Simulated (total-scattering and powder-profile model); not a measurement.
# Reading crystallite size from peak widths: Li₆VCl₈

Li₆VCl₈ (space group Fm3̄m, No. 225), with a = 10.294 Å. The lines were simulated for X-rays of 0.4592 Å with everything equal but the crystallites: large ones, ones of 50 nm and 8 nm, and ones with a microstrain of 0.1 %. The left panel shows the shape that the simulation gives one line, without its neighbours; the right one shows the widths of all lines.

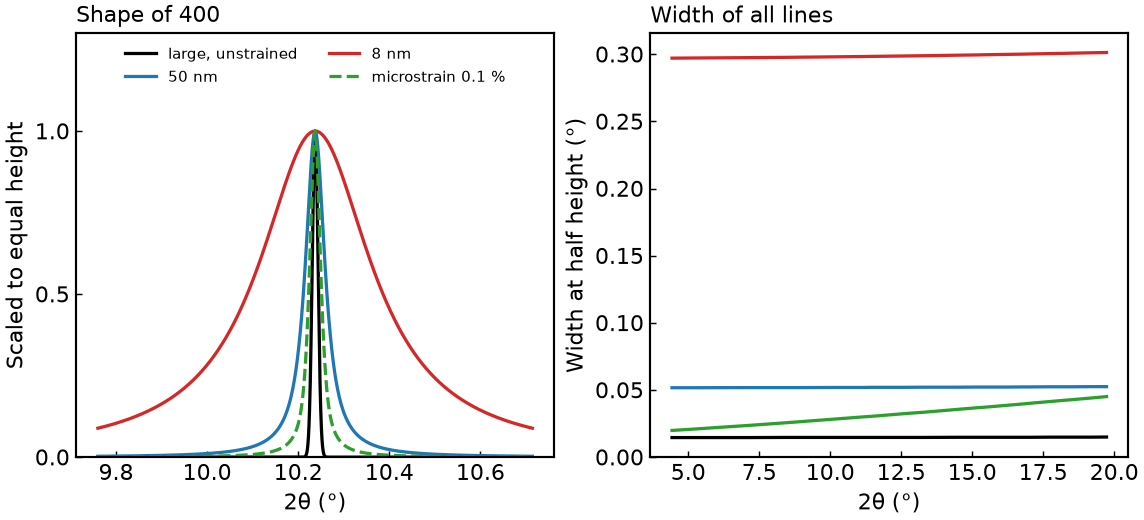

(400) at 10.2° is 0.015° wide for large, unstrained crystallites, which is the instrument's share, and 0.298° for crystallites of 8 nm. Scherrer's formula D = 0.9λ/(β cos θ), with the difference of 0.283° as β, gives 8.4 nm, close to the 8 nm put in. Microstrain, a spread of the lattice constants, broadens lines by 4ε tan θ and so acts most at high angles, while the size broadens them by 1/cos θ, nearly evenly at low angles. That difference tells the two apart.
